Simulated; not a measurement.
# Bilayer T-TaSe2: surface electronic structure, part 2 of 3

Aim: the bands that angle-resolved photoemission would see on bilayer T-TaSe2, and the vacuum level. The plain 1×1 cell leaves out the charge-density wave that the real sheet forms. Spin–orbit coupling is left out of the bands unless a step names it.

DFT, LDA, plane-wave PAW, default files, scalar-relativistic.

So far, work function, upper face (eV): step 3 (relaxing the atoms) 5.00.

### Step 4. Layer-resolved bands, DOS and potential

This is the main run. States are solved along the surface zone's path and weighed by where they lie along the normal, since photoemission sees the top layers.

input.yaml reads:

```yaml
crystal:
  lattice:
    - [3.5098476788, -3.0e-10, 0.0]
    - [-1.7549238391, 3.0396172534, 0.0]
    - [0.0, 0.0, 24.854616961]
  atoms:
    - { symbol: Se, position: [0.3333333333, 0.6666666667, 0.6787794625] }
    - { symbol: Ta, position: [0.0, 0.0, 0.6145729851] }
    - { symbol: Se, position: [0.6666666667, 0.3333333333, 0.550688804] }
    - { symbol: Se, position: [0.3333333333, 0.6666666667, 0.449311196] }
    - { symbol: Ta, position: [0.0, 0.0, 0.3854270149] }
    - { symbol: Se, position: [0.6666666667, 0.3333333333, 0.3212205375] }
kpoints:
  mp_grid: { grid: [12, 12, 1] }
scf:
  occupations: { method: fermi_dirac, width: 0.05 }
  n_extra_bands: 8
hamiltonian:
  xc: lda
  pseudopotentials: { kind: paw }
output:
  forces: true
  write_potential: true
  volumetric_format: []
  efg: { contact_densities: true }
  dos:
    projected: true
    de: 0.05
    e_range: [-30, 12]
    method: { smearing: { sigma: 0.15, scheme: gaussian } }
  eigenstates:
    kpoints:
      - [0.33333333, 0.33333333, 0.0]
      - [0.31666667, 0.31666667, 0.0]
      - [0.3, 0.3, 0.0]
      - [0.28333333, 0.28333333, 0.0]
      - [0.26666667, 0.26666667, 0.0]
      - [0.25, 0.25, 0.0]
      # [... 40 more points ...]
      - [0.36666667, 0.26666667, 0.0]
      - [0.35, 0.3, 0.0]
    e_range: [-8.0, 4.0]
    unfold:
      supercell_matrix: [[1, 0, 0], [0, 1, 0], [0, 0, 1]]
      layers:
        axis: 3
        edges: [0.140819, 0.399977, 0.450889, 0.549111, 0.600023, 0.859181]
```

Run with:

```console
> dft run input.yaml --threads 4 --pin off --max-ram 8192MiB --backend cpu --events-out ev --progress --plain --runs-dir out
```

Numbers of over 12 decimals in the logs are rounded to 6 here.

Log:

```text
[...]
Crystal: 6 atoms, lattice volume = 265.164 Å³
Basis set: ecut = 420 eV, 5165 PW (Γ)
Bands: 53, of which v1, the nominal top of the filled ones, is band 45 counted from 1 (44 counted from 0)
Symmetry: 12 space group operations
[...]
k-points: 19 of 144
[...]
SCF iter   1: F=—  HF=-40902.873421 eV  |F-HF|=—  |Δ(HF+E_count)|=         —  Δρ=3.45e-3  dr2=5.38e-2  ethr=1.77e-3  ⟨swp⟩=8.2  Hψ=3870  notcnv=0  defer=6
[...]
SCF iter   7: F=-40902.863029 eV  HF=-40902.863029 eV  |F-HF|=5.78e-9  |Δ(HF+E_count)|=   4.82e-8  Δρ=1.31e-6  dr2=3.20e-9  ethr=1.11e-10  ⟨swp⟩=17.6  Hψ=8218  notcnv=0
SCF 1 converged in 7 iterations: F = -40902.863029 eV  dr2 = 3.20e-9
  Residual-converged pass: ⟨swp⟩=1.0  Hψ=1083  notcnv=0  max |occ|·‖R‖ = 7.1e-9 eV (tolerance 1.0e-8 eV)  dr2=3.20e-9  dr2_onsite=9.73e-10  max |Δocc| = 1.7e-11
[...]
SCF converged after 7 iterations
Free energy (F): -40902.863029 eV
[...]
Internal energy: -40902.833129 eV  (E = F + TS)
E sigma→0 (E₀):  -40902.848079 eV
Entropy (-TS):   -0.029900 eV (-4.983 meV/atom)
Fermi energy:    3.200145 eV
[...]
--- Forces (eV/Å), atoms counted from 1 ---
  atom   1  Se     0.00000000    -0.00000000     0.12766648
  atom   2  Ta     0.00000000     0.00000000     0.08093299
  atom   3  Se     0.00000000     0.00000000     0.05810115
  atom   4  Se    -0.00000000    -0.00000000    -0.05810115
  atom   5  Ta    -0.00000000    -0.00000000    -0.08093299
  atom   6  Se    -0.00000000     0.00000000    -0.12766648
  max |Σ_I F_I| component: 5.55e-17 eV/Å
[...]
atom   1  Se V_zz =    -4.870389   η = 0.0000   by run symmetry: allowed
            electrostatic potential = -4705.069897 V   contact ρ = 261628.454143 e/Å³
  atom   2  Ta V_zz =   -19.827348   η = 0.0000   by run symmetry: allowed
            electrostatic potential = -14479.716640 V   contact ρ = 8123668.200294 e/Å³
  atom   3  Se V_zz =    -1.242265   η = 0.0000   by run symmetry: allowed
            electrostatic potential = -4704.926358 V   contact ρ = 261629.624825 e/Å³
  atom   4  Se V_zz =    -1.242265   η = 0.0000   by run symmetry: allowed
            electrostatic potential = -4704.926358 V   contact ρ = 261629.624825 e/Å³
  atom   5  Ta V_zz =   -19.827348   η = 0.0000   by run symmetry: allowed
            electrostatic potential = -14479.716640 V   contact ρ = 8123668.200294 e/Å³
  atom   6  Se V_zz =    -4.870389   η = 0.0000   by run symmetry: allowed
            electrostatic potential = -4705.069897 V   contact ρ = 261628.454143 e/Å³
--- Band table (eV; the first three rows and the last of 19) ---
  k-point 0: bands = [... 41 lower, 2.7768, 3.0222, 3.0222, 3.2342, 3.2342, 3.2613, 3.2613, 3.4026, ... 4 higher]
  k-point 1: bands = [... 41 lower, 2.0615, 2.2546, 2.4721, 3.2661, 3.3554, 3.7525, 3.8265, 3.8430, ... 4 higher]
  k-point 2: bands = [... 41 lower, 1.6938, 1.9322, 1.9947, 3.0198, 3.1539, 4.2125, 4.2900, 4.3995, ... 4 higher]
  k-point 18: bands = [... 41 lower, 0.0463, 0.0463, 0.2371, 4.2591, 4.3053, 4.4632, 4.4632, 4.9933, ... 4 higher]
```

Elapsed: 12 s, on 4 threads of Arm Neoverse V2, shared host; peak memory 0.84 GiB; 44 s of CPU time.

Numbers from this step:

```
free energy                                    : -40902.8630 eV
energy at zero smearing                        : -40902.8481 eV
share of occupied states in no projected shell : 0.0096 of the occupied states in the window
DOS at the Fermi level                         : 3.693 states/eV/cell
work function, upper face                      : 5 eV
work function, lower face                      : 5 eV
```

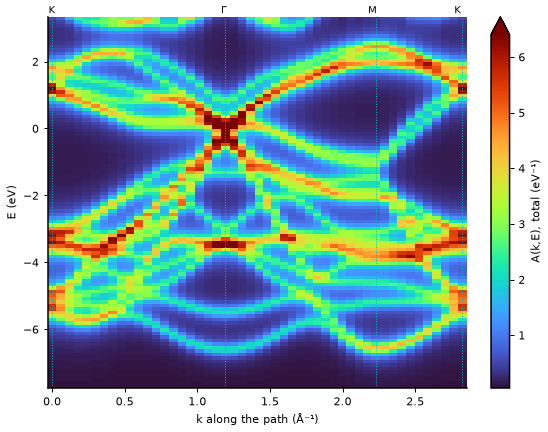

A(k,E), total over k along the path and E. Zero: Fermi level.

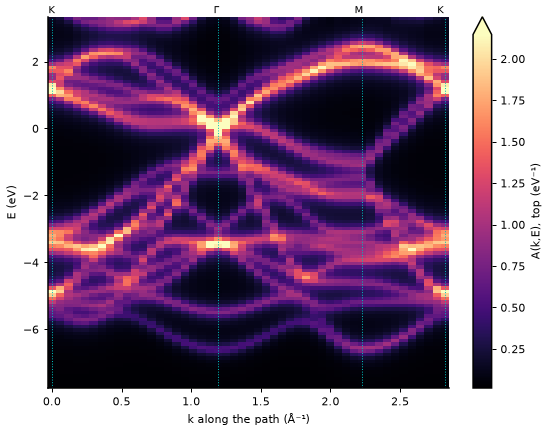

A(k,E), top over k along the path and E. Zero: Fermi level.

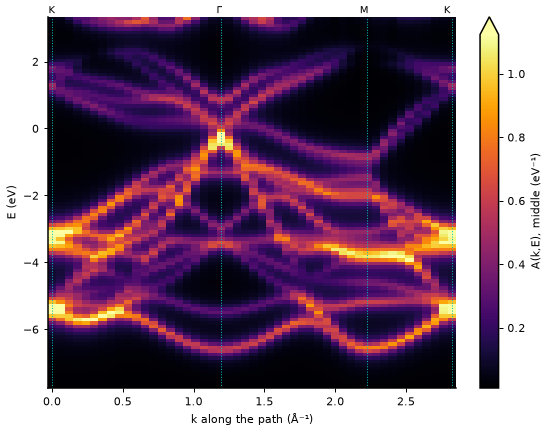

A(k,E), middle over k along the path and E. Zero: Fermi level.

Peaks of A(k,E) at the labelled points: for each region the eleven nearest the zero at most, each over 6 % of that point's highest, and the highest may be left out; weight and spread sum the levels within three half widths or 0.3 eV, so near peaks share levels. Peaks of the spectral function, the first 40 of 70 rows:

```csv
point,weight on,E (eV),A (1/eV),weight near the peak,rms spread of levels (eV)
K,total,-5.34,5.956,6,0.255
K,total,-5.12,4.975,5,0.204
K,total,-4.92,5.583,5,0.204
K,total,-3.4,6.277,6,0.223
K,total,-3.16,6.384,5,0.174
K,total,1.22,6.553,4,0.092
K,total,1.78,4.771,2,0
K,top,-4.9,2.27,1.376,0.152
K,top,-3.4,1.926,1.756,0.219
K,top,-3.16,1.82,1.422,0.169
K,top,1.22,2.304,1.411,0.092
K,top,1.78,1.65,0.691,0
K,middle,-5.36,1.713,1.074,0.137
K,middle,-3.4,1.203,1.18,0.225
K,middle,-3.16,1.249,0.984,0.175
K,middle,1.26,0.497,0.241,0.066
K,middle,1.78,0.386,0.163,0
Γ,total,-6.6,2.192,1,0
Γ,total,-5.48,2.227,1,0
Γ,total,-3.44,8.366,4,0.032
Γ,total,-2.98,3.029,3,0.206
Γ,total,-1.32,2.503,1,0
Γ,total,0.04,11.27,7,0.128
Γ,total,0.84,2.711,1,0
Γ,top,-6.6,0.545,0.246,0
Γ,top,-5.48,0.819,0.372,0
Γ,top,-3.44,2.553,1.221,0.032
Γ,top,-2.98,0.926,0.933,0.205
Γ,top,-1.32,0.748,0.301,0
Γ,top,0.04,3.574,2.148,0.121
Γ,top,0.84,0.667,0.229,0
Γ,middle,-6.6,0.612,0.285,0
Γ,middle,-5.48,0.313,0.139,0
Γ,middle,-3.44,0.691,0.317,0.032
Γ,middle,-2.98,0.487,0.332,0.216
Γ,middle,-1.32,0.464,0.193,0
Γ,middle,-0.4,1.279,0.896,0.135
Γ,middle,-0.2,1.221,1.012,0.194
Γ,middle,0.84,0.596,0.257,0
M,total,-5.2,2.427,1,0
```

The DOS has structure finer than the step of the table below, so its rows give means over 2 eV, whole bins alone (the curve runs from -16.9 to 3.23 eV). Peaks (eV: height): total -13.2: 9.21, -3.6: 10.8, -2.2: 6.08, 2.2: 6.73; Se 4p -5.8: 2.56, -5.2: 3.99, -3.6: 6.81, -2.2: 4.59; Ta 5d -3.6: 3.49, 0.0: 2.81, 1.8: 4.92, 2.2: 5.37; Se 4s -13.2: 7.82; Ta 6s -14.4: 0.336, -5.9: 0.375, -5.2: 0.400, 2.2: 0.459.

* holds the states left over by the projection beside any projected weight of its own. The DOS by E, zero at the Fermi level; means over each step; values in states/eV/cell:

```csv
E (eV),total,Se 4p,Ta 5d,Se 4s,Ta 6s,Ta 6p*
-14,3.34,0.0785,0.281,2.70,0.251,0.0197
-12,0.640,0.00946,0.0462,0.571,0.00637,0.00525
-10,0,0,0,0,0,0
-8,1.3e-5,7.8e-6,0,0,1.6e-6,0
-6,2.64,1.76,0.524,0.0937,0.233,0.0317
-4,5.71,3.67,1.72,0.143,0.0876,0.0962
-2,3.58,2.72,0.686,0.0706,0.0231,0.0746
0,2.52,0.746,1.66,0.0286,0.0284,0.0561
2,3.61,0.722,2.68,0.0204,0.113,0.0710
```

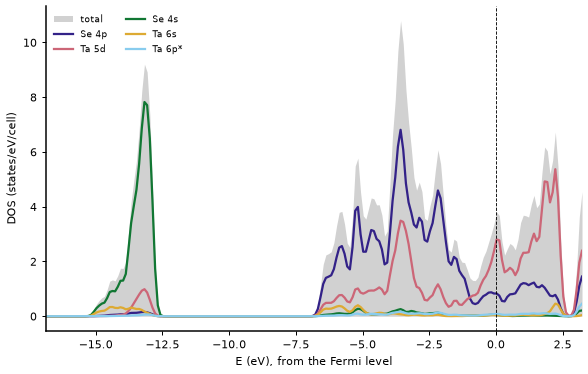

DOS, plotted against E.

This run's widths, added to any smearing of the DOS itself: Gaussian 0.2 eV, Lorentzian 0.2 eV plus 0.08 an eV of depth. Intensity against binding energy, zero at the Fermi level; values in % of the maximum within 13 eV:

```csv
binding energy (eV),21.2 eV,40.8 eV,150 eV,1486.7 eV,5414.7 eV
0,30.6,40.1,18.2,27.9,29.2
2,52.0,42.0,64.1,54.3,52.4
4,70.0,67.9,73.5,71.0,71.2
6,30.1,26.3,36.6,32.9,34.3
8,2.38,2.41,4.40,3.48,4.30
10,0.824,1.46,5.15,3.33,5.29
12,-,4.52,24.8,14.6,25.8
14,-,9.85,59.7,35.3,63.4
16,-,1.34,8.05,4.80,8.57
```

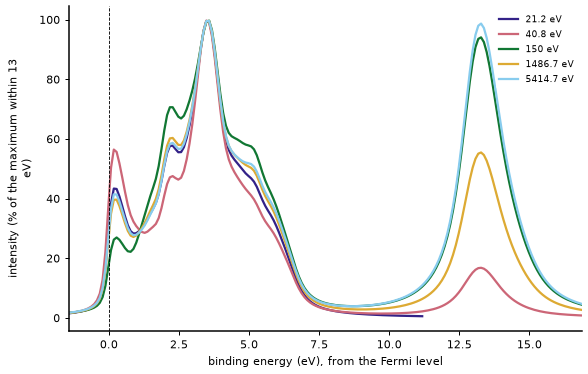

Intensity, plotted against binding energy.

Maxima picked by a test of local sharpness, so broad peaks and shoulders can be missing; peaks within 0.45 eV of a curve's cut are left out. Valence peaks, by row:

```csv
photon energy (eV),binding energy (eV),height (% of the maximum within 13 eV),main shell,its share (%)
21.2,3.5,100,Ta 5d,53.83
21.2,2.25,57.94,Se 4p,62.22
21.2,0.2,43.83,Ta 5d,80.74
40.8,13.25,16.82,Ta 5d,63.29
40.8,3.5,100,Ta 5d,81.28
40.8,2.25,47.62,Ta 5d,69.08
40.8,0.2,56.9,Ta 5d,93.89
150,13.25,94.19,Se 4s,95.56
150,3.55,100,Se 4p,76.57
150,2.2,70.92,Se 4p,84.79
150,0.25,27.01,Se 4p,53.04
1487,13.25,55.51,Se 4s,86.71
1487,3.55,100,Se 4p,51.16
1487,2.25,60.51,Se 4p,65.84
1487,0.2,40.07,Ta 5d,74.16
5415,13.25,98.77,Se 4s,91.35
5415,3.55,100,Ta 5d,47.96
5415,2.25,58.81,Se 4p,58.94
5415,0.2,41.9,Ta 5d,75.58
```

From the Fermi level. Table of planar mean, electrostatic potential by z:

```csv
z (Å),"planar mean, electrostatic potential (eV)"
0,5.00
2,5.00
4,5.00
6,4.88
8,-4.11
10,-10.8
12,0.423
14,-5.01
16,-7.11
18,3.36
20,5.00
22,5.00
24,5.00
```

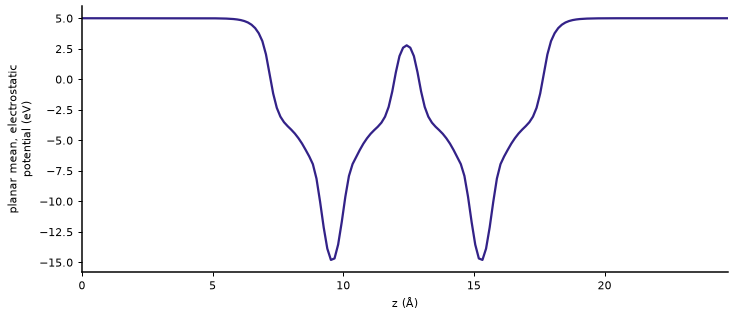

Planar mean, electrostatic potential against z.

Shapes are the site's partial DOS without matrix elements, which overweights lines from ligand s bands. Table of intensity by emission energy less the core level's binding energy, zero at the Fermi level; read off at these points; values in % of the unpolarised maximum:

```csv
emission energy less the core level's binding energy (eV),Se K-beta valence,"Se K-beta valence, E along x","Se K-beta valence, E along y","Se K-beta valence, E along z",Se L3-N1,Ta L-beta5
-16.0,2.39,2.31,2.31,2.54,17.4,10.9
-15.0,3.09,2.96,2.96,3.33,37.7,13.9
-14.0,3.94,3.75,3.75,4.31,78.5,17.0
-13.0,4.58,4.36,4.36,5.03,94.7,19.0
-12.0,5.11,4.94,4.94,5.43,44.3,19.6
-11.0,6.16,6.06,6.06,6.35,19.2,20.5
-10.0,8.15,8.10,8.10,8.26,10.3,22.9
-9.0,11.8,11.7,11.7,11.8,6.50,28.0
-8.0,18.8,18.8,18.8,18.7,4.78,36.6
-7.0,33.1,33.2,33.2,32.8,4.53,49.7
-6.0,56.1,56.4,56.4,55.4,6.16,66.6
-5.0,78.5,79.1,79.1,77.4,7.70,84.3
-4.0,95.6,95.0,95.0,96.8,7.92,97.3
-3.5,99.8,98.7,98.7,102,8.33,99.8
-3.4,100.0,98.7,98.7,102,8.27,100.0
-3.3,99.9,98.5,98.5,102,8.15,100.0
-3.0,98.2,96.5,96.5,101,7.56,99.2
-2.0,81.3,78.7,78.7,86.4,4.99,91.0
-1.0,53.8,51.5,51.5,58.1,2.98,78.7
0.0,31.4,29.8,29.8,33.9,2.08,63.7
1.0,17.6,16.7,16.7,18.8,1.09,46.9
```

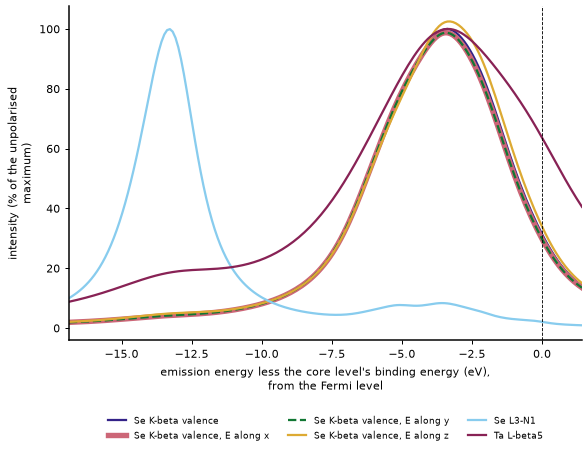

Intensity, plotted against emission energy less the core level's binding energy.

Sums over each group's atoms; left-over states aren't shared out by site. Site centres, by row:

```csv
group,element,shell,occupied states,centre of occupied part (eV),centre up to the window's top (eV)
layer 1,Se,4s,1.81,-12.48,-12.27
layer 1,Se,4p,4.294,-3.504,-2.802
layer 2,Ta,6s,0.6226,-8.816,-6.932
layer 2,Ta,5d,3.931,-3.953,-1.158
layer 3,Se,4s,1.805,-12.61,-12.34
layer 3,Se,4p,4.289,-3.815,-3.141
other layers,Se,4s,3.615,-12.55,-12.31
other layers,Se,4p,8.583,-3.66,-2.97
other layers,Ta,6s,0.6226,-8.816,-6.932
other layers,Ta,5d,3.931,-3.953,-1.158
```

Shapes are the site's partial DOS without matrix elements, which overweights lines from ligand s bands. Emission peaks, by row:

```csv
line,energy (eV),height (%)
Se K-beta valence,-3.4,100
"Se K-beta valence, E along x",-3.45,98.74
"Se K-beta valence, E along y",-3.45,98.74
"Se K-beta valence, E along z",-3.3,102.5
Se L3-N1,-13.3,100
Ta L-beta5,-3.35,100
```

Recipe: projected DOS times atomic cross section and asymmetry factor (unpolarised light, 60° from the beam), occupied states only, Fermi edge at 300 K, a Lorentzian width of 0.2 eV growing by 0.08 eV per eV of binding energy, and a resolution of 0.2 eV. Each atom is damped by exp[−depth/(λ cos θ)], θ = 0° from the normal, λ from the universal curve. The files freeze Ta 4f, so the spectra stop above those lines. Curves are cut 10 eV under the photon energy, above any shell that the free atom's threshold puts out of reach, or at the lower edge of the window: 11.2 eV at 21.2 eV, 16.9 eV at 40.8 eV, 16.9 eV at 150 eV, 16.9 eV at 1486.7 eV and 16.9 eV at 5414.7 eV. A star in tables and legends marks shells that hold the states left over by the projection (1.0 % of the filled ones), a stand-in for orbitals that the files don't project on. Matrix elements of the solid and inelastic losses aren't modelled, nor non-dipole terms, which matter above 3 keV.

Share of each shell in the spectrum's area (%), by photon energy:

```csv
shell,21.2 eV,40.8 eV,150 eV,1486.7 eV,5414.7 eV
Se 4s,0.0,4.2,40.5,26.7,41.0
Se 4p,50.4,19.0,48.9,40.1,28.6
Ta 6s,0.0,0.1,0.9,1.0,2.1
Ta 5d,49.4,76.6,9.7,32.1,28.0
```

Cross sections used, in Mb an electron:

```csv
shell,21.2 eV,40.8 eV,150 eV,1486.7 eV,5414.7 eV
Se 4s,-,0.075,0.040,0.0011,8.1e-5
Se 4p,2.0,0.14,0.021,6.9e-4,2.4e-5
Ta 6s,0.025,0.013,0.0056,2.3e-4,2.4e-5
Ta 5d,5.2,1.4,0.0093,0.0012,5.2e-5
```

Regions along c: top from 14.9 to 21.4 Å, middle from 11.2 to 13.6 Å. The middle region lies between layers and holds no atom.

States with weight above 0.08 nearest the zero at K of the zone, within the window kept, -6.6 to 3.4 eV (levels that the program groups as degenerate share a row):

```csv
E (eV),"weight, total","weight, top","weight, middle"
-5.12,1.00,0.30,0.11
-4.89,2.00,0.93,0.01
-3.64,1.00,0.33,0.20
-3.42,2.00,0.63,0.38
-3.15,2.00,0.57,0.39
-2.96,1.00,0.22,0.21
1.06,1.00,0.35,0.02
1.10,1.00,0.36,0.01
1.26,2.00,0.70,0.21
1.79,2.00,0.69,0.16
```

States with weight above 0.08 nearest the zero at Γ of the zone, within the window kept, -6.6 to 3.4 eV (levels that the program groups as degenerate share a row):

```csv
E (eV),"weight, total","weight, top","weight, middle"
-3.47,2.00,0.59,0.18
-3.40,2.00,0.63,0.14
-2.96,1.00,0.31,0.19
-1.33,1.00,0.30,0.19
-0.42,2.00,0.51,0.47
-0.18,2.00,0.50,0.40
0.03,2.00,0.67,0.03
0.06,2.00,0.65,0.04
0.20,1.00,0.33,0.08
0.84,1.00,0.23,0.26
```

States with weight above 0.08 nearest the zero at M of the zone, within the window kept, -6.6 to 3.4 eV (levels that the program groups as degenerate share a row):

```csv
E (eV),"weight, total","weight, top","weight, middle"
-3.09,1.00,0.36,0.16
-2.08,1.00,0.31,0.20
-1.89,1.00,0.31,0.18
-1.47,1.00,0.26,0.17
-1.09,1.00,0.34,0.06
-0.85,1.00,0.23,0.22
1.97,1.00,0.41,0.00
1.97,1.00,0.41,0.00
2.44,1.00,0.38,0.01
2.45,1.00,0.37,0.01
```

The largest force component on a free atom is 0.128 eV/Å. The relaxation held a dispersion term that this run leaves out, so the two needn't agree; the term doesn't enter the levels. At the Fermi level the DOS is 3.69 states/eV a cell, and on the broadened curves Ta 5d holds 73 % of the total there.

(Continued in part 3 of 3.)

[Logs are printed without paths, hosts, clocks, repeated set-up lines and the standing remarks that a program may print on its own settings, such as how far it seeks lower states.]

[Hosts, paths, dates, database ids (printed as entryN), source tags and the programs' standing remarks are cut or masked in the printed files.]

[Maps of the electrostatic potential energy from the program leave out the sawtooth potential of an applied field or a dipole correction, so their vacuum need not be flat; work functions include it.]
